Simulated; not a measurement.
**Co3Si: random displacements**

The task, for Co3Si: compute energies and forces of randomly disturbed cells.

Computed with an electronic-structure code (DFT PBEsol, scalar-relativistic, plane waves, PAW, unless a step's input says otherwise).

1 further run of the same task is left out (set aside as unsound or not needed). Runs told in other sessions of the task aren't counted.

## (1) Starting point

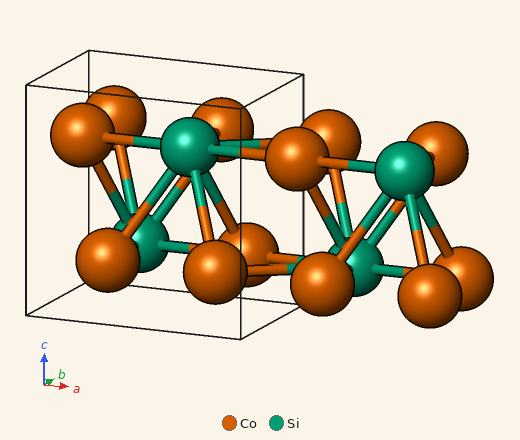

The starting structure, seen slightly off an axis (cobalt orange, silicon teal). 2×1×1 cells are drawn.

Coordinates:

```
CELL_PARAMETERS angstrom
4.88913 0.00000 0.00000
-2.44457 4.23411 0.00000
0.00000 0.00000 3.90407
ATOMIC_POSITIONS crystal
Co 0.16642 0.33284 0.75000
Co 0.66716 0.83358 0.75000
Co 0.16642 0.83358 0.75000
Co 0.83358 0.66716 0.25000
Co 0.33284 0.16642 0.25000
Co 0.83358 0.16642 0.25000
Si 0.66667 0.33333 0.75000
Si 0.33333 0.66667 0.25000
```

It goes back to an entry of the Materials Project, which need not be the stable form.

It is the result of an earlier relaxation at this level (volume 10.10 Å³/atom; gap on the mesh: none (metal)).

## (2) Zero of energy

The reference gives a free energy of -31803.7913 eV, pressure 0.07 GPa, largest force 0.012 eV/Å and gap on the mesh none (metal). It was computed beforehand with the settings of the runs below.

## (3) Setting up random displacements

All atoms are moved at random with no net shift, in some cells together with a random strain.

## (4) rms move = 0.046 Å

input.yaml

```yaml
crystal:
  lattice:
    - [4.8891302239, 0.0, 0.0]
    - [-2.4445651119, 4.2341109763, 0.0]
    - [0.0, 0.0, 3.9040737741]
  atoms:
    - { symbol: Co, position: [0.1721925091, 0.3342808071, 0.7414267566] }
    - { symbol: Co, position: [0.6722210967, 0.8394311486, 0.7454070104] }
    - { symbol: Co, position: [0.1690626586, 0.8367474185, 0.7517767019] }
    - { symbol: Co, position: [0.8270424859, 0.6574776885, 0.2465344535] }
    - { symbol: Co, position: [0.32670608, 0.1615202036, 0.2433934082] }
    - { symbol: Co, position: [0.8417858664, 0.1749355517, 0.2498670752] }
    - { symbol: Si, position: [0.6666466562, 0.3278956015, 0.7517699588] }
    - { symbol: Si, position: [0.3243426471, 0.6677115806, 0.2698246355] }
basis:
  ecutwfc: 420
kpoints:
  mp_grid: { grid: [12, 12, 10] }
hamiltonian:
  xc: pbesol
scf:
  occupations: { method: gaussian, width: 0.15 }
output:
  forces: true
  stress: true
  eigenvalues: true
```

Launch:

```console
dft run input.yaml --threads 2 --pin off --max-ram 5120MiB --backend cpu --events-out ev --progress --plain --runs-dir out
```

## (5) At rms move = 0.161 Å

input.yaml

```yaml
crystal:
  lattice:
    - [5.2853913552, -0.1223152613, 0.0682042891]
    - [-2.7486238011, 4.2943720175, 0.1895817368]
    - [0.0544625658, 0.2062483435, 3.8148583722]
  atoms:
    - { symbol: Co, position: [0.1528473615, 0.3438251022, 0.7192413143] }
    - { symbol: Co, position: [0.6704355951, 0.8298283785, 0.7732744043] }
    - { symbol: Co, position: [0.1832506499, 0.8596067732, 0.7484327217] }
    - { symbol: Co, position: [0.8698510004, 0.6539674716, 0.2397192477] }
    - { symbol: Co, position: [0.3275169715, 0.1665573056, 0.2689812956] }
    - { symbol: Co, position: [0.8139093596, 0.1861214174, 0.2408024915] }
    - { symbol: Si, position: [0.6679003874, 0.2862571492, 0.7381033865] }
    - { symbol: Si, position: [0.3142886746, 0.6738364023, 0.2714451384] }
basis:
  ecutwfc: 420
kpoints:
  mp_grid: { grid: [12, 12, 10] }
hamiltonian:
  xc: pbesol
scf:
  occupations: { method: gaussian, width: 0.15 }
output:
  forces: true
  stress: true
  eigenvalues: true
```

## (6) rms move = 0.333 Å

input.yaml

```yaml
crystal:
  lattice:
    - [4.8891302239, 0.0, 0.0]
    - [-2.4445651119, 4.2341109763, 0.0]
    - [0.0, 0.0, 3.9040737741]
  atoms:
    - { symbol: Co, position: [0.1830827976, 0.3184075856, 0.7493460742] }
    - { symbol: Co, position: [0.6010692447, 0.8067857911, 0.6748897532] }
    - { symbol: Co, position: [0.2052397122, 0.846975372, 0.8059058945] }
    - { symbol: Co, position: [0.813156091, 0.6554490233, 0.2101778266] }
    - { symbol: Co, position: [0.2841365992, 0.1505782729, 0.2999854737] }
    - { symbol: Co, position: [0.8418448646, 0.1248258259, 0.329522566] }
    - { symbol: Si, position: [0.6254677275, 0.3393843719, 0.6848643366] }
    - { symbol: Si, position: [0.4460029632, 0.7575937573, 0.2453080752] }
basis:
  ecutwfc: 420
kpoints:
  mp_grid: { grid: [12, 12, 10] }
hamiltonian:
  xc: pbesol
scf:
  occupations: { method: gaussian, width: 0.15 }
output:
  forces: true
  stress: true
  eigenvalues: true
```

(Steps that only read results are left out.)

Before running it: what results should come out?

The runs gave:

```
      quantity                                     value
costliest cell  934.9 meV/atom at an rms move of 0.333 Å
```

The cost runs from 12.0 to 934.9 meV/atom. Energy over the square of the rms move lies between 5.6 and 9.7 eV/Å² per atom; a harmonic solid under isotropic random moves would keep it roughly constant, while strain and close contacts change it. Spin polarisation is off in the runs that give these values; a magnetic solution could lie lower.

Cost: 4 of the runs behind this (PBEsol single point; inputs of 8 atoms) needed 5.5 to 71 s of wall time each, on 2 threads of AMD EPYC 9R45 (Zen 5). The hosts were shared, and the program was a development build.
